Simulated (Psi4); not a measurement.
**TPSSh/aug-cc-pVDZ run of C2H2O (ethenone)**

Wanted: energy and forces of C2H2O (ethenone). Input form: a Python script.

The results are computed with Psi4 1.11.

6 further runs of the same task are left out: 5 that didn't finish, 1 set aside as unsound or not needed.

**Measured values to compare with.**

From NIST CCCBDB, for the gas: dipole moment 1.42 D.

The runs below are set against these values where they give the same quantity.

**1. The system as given**

The species is C2H2O (5 atoms), meant as a singlet with charge 0. As SMILES, `C=C=O`. The shape is that of a PBE0-D4/def2-TZVP optimisation.

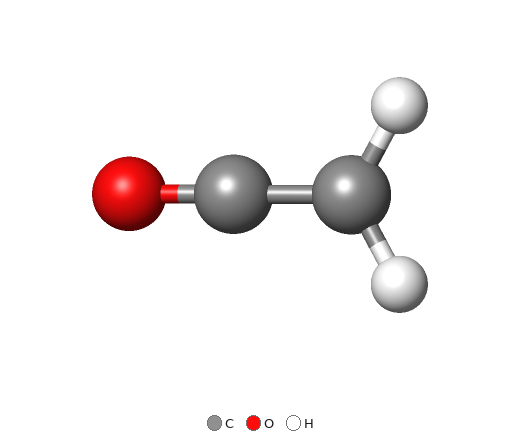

Viewed from a chosen angle; carbon grey, oxygen red, hydrogen white.

**2. Energy and gradient at TPSSh/aug-cc-pVDZ**

The input, job.py:

```python
import psi4

psi4.set_memory(1600000000)
psi4.set_num_threads(1)
psi4.core.set_output_file('output.dat', False)

mol = psi4.geometry("""
0 1
C     -0.361800     0.279000    -0.270700
C      0.535300    -0.429800     0.362500
O      1.329000    -1.057000     0.922700
H     -1.204100    -0.217300    -0.729100
H     -0.248500     1.351400    -0.326800
symmetry c1
""")

psi4.set_options({
    'basis': 'aug-cc-pVDZ',
    'puream': True,
    'e_convergence': 1e-09,
    'd_convergence': 1e-08,
    'scf_type': 'pk',
    'dft_radial_points': 99,
    'dft_spherical_points': 590,
})

e_tot, wfn = psi4.gradient('tpssh', return_wfn=True)
psi4.oeprop(wfn, 'QUADRUPOLE', 'LOWDIN_CHARGES', 'MULLIKEN_CHARGES', title='TPSSH')
print('gradient / Eh bohr^-1')
print(e_tot.np.round(6))
print(f'energy = {wfn.energy():.10f} Eh')
```

Started as:

```console
$ python job.py
```

output.dat:

```text
[...]
  Running in c1 symmetry.
[...]
  Nuclear repulsion =   58.789494011643441
[...]
  Multiplicity = 1
[...]
  Nalpha       = 11
  Nbeta        = 11
[...]
    Number of basis functions: 87
[...]
   @RKS iter   1:  -152.37388817867208   -3.06989e-01   8.15030e-03 ADIIS/DIIS
[...]
   @RKS iter  10:  -152.62757023711322   -4.10409e-11   2.56925e-09 DIIS
[...]
    Orbital Energies [Eh]
    ---------------------
    Doubly Occupied:
       1A    -19.140171     2A    -10.246356     3A    -10.134476
       4A     -1.104765     5A     -0.763269     6A     -0.526959
       7A     -0.474717     8A     -0.472473     9A     -0.437009
      10A     -0.395708    11A     -0.234291
[...]
  @RKS Final Energy:  -152.62757023711322
   => Energetics <=
    Nuclear Repulsion Energy =             58.7894940116434412
    One-Electron Energy =                -322.4871355959294306
    Two-Electron Energy =                 129.2799562200571302
    DFT Exchange-Correlation Energy =     -18.2098848728843770
    Empirical Dispersion Energy =           0.0000000000000000
    VV10 Nonlocal Energy =                  0.0000000000000000
    Total Energy =                       -152.6275702371132184
[...]
  -Total Gradient:
     Atom            X                  Y                   Z
    ------   -----------------  -----------------  -----------------
       1        0.008391375492    -0.006681438453     0.005927151845
       2        0.009214818109    -0.007264768247     0.006503823067
       3       -0.021406268760     0.016908692699    -0.015108974116
       4        0.003836666179     0.001687798362     0.002155487620
       5       -0.000036981557    -0.004649974616     0.000522235920
[...]
 Multipole Moments:
 ------------------------------------------------------------------------------------
     Multipole            Electronic (a.u.)      Nuclear  (a.u.)        Total (a.u.)
 ------------------------------------------------------------------------------------
 L = 1.  Multiply by 2.5417464519 to convert [e a0] to [Debye]
 Dipole X            :          1.9455977           -2.3341817           -0.3885840
 Dipole Y            :         -1.5373477            1.8444125            0.3070648
 Dipole Z            :          1.3732324           -1.6474784           -0.2742460
 Magnitude           :                                                    0.5661247
 L = 2.  Multiply by 1.3450342976 to convert [e a0^2] to [Debye ang]
 Quadrupole XX       :        -61.0922438           48.0934343          -12.9988095
 Quadrupole XY       :         34.8616763          -34.0367263            0.8249500
[...]
  Mulliken Charges: (a.u.)
   Center  Symbol    Alpha    Beta     Spin     Total
       1     C     2.71557  2.71557  0.00000  0.56885
       2     C     2.85645  2.85645  0.00000  0.28711
       3     O     4.15510  4.15510  0.00000 -0.31020
       4     H     0.63648  0.63648  0.00000 -0.27296
       5     H     0.63640  0.63640  0.00000 -0.27280
   Total alpha = 11.00000, Total beta = 11.00000, Total charge = -0.00000
  Lowdin Charges: (a.u.)
   Center  Symbol    Alpha    Beta     Spin     Total
       1     C     2.92915  2.92915  0.00000  0.14170
[...]
```

On the terminal:

```text
gradient / Eh bohr^-1
[[ 8.3910e-03 -6.6810e-03  5.9270e-03]
 [ 9.2150e-03 -7.2650e-03  6.5040e-03]
 [-2.1406e-02  1.6909e-02 -1.5109e-02]
 [ 3.8370e-03  1.6880e-03  2.1550e-03]
 [-3.7000e-05 -4.6500e-03  5.2200e-04]]
energy = -152.6275702371 Eh
```

It took 73 s on 1 thread of Intel Xeon Platinum 8259CL at 2.50GHz (Skylake/Cascade Lake), shared host; peak memory 0.93 GiB.

**3. Summary of results**

At TPSSh/aug-cc-pVDZ:

```
                quantity          value
            total energy  -152.62757 Eh
           dipole moment         1.44 D
             HOMO energy       -6.38 eV
             LUMO energy       -1.48 eV
           HOMO–LUMO gap        4.89 eV
largest force on an atom     1.604 eV/Å
```

In words: The largest force is 1.60 eV/Å: the shape isn't a stationary point for this species at this level. Experiment gives 1.42 D for the dipole moment (NIST CCCBDB), so the computed value is 0.02 D (1.3 %) too high.
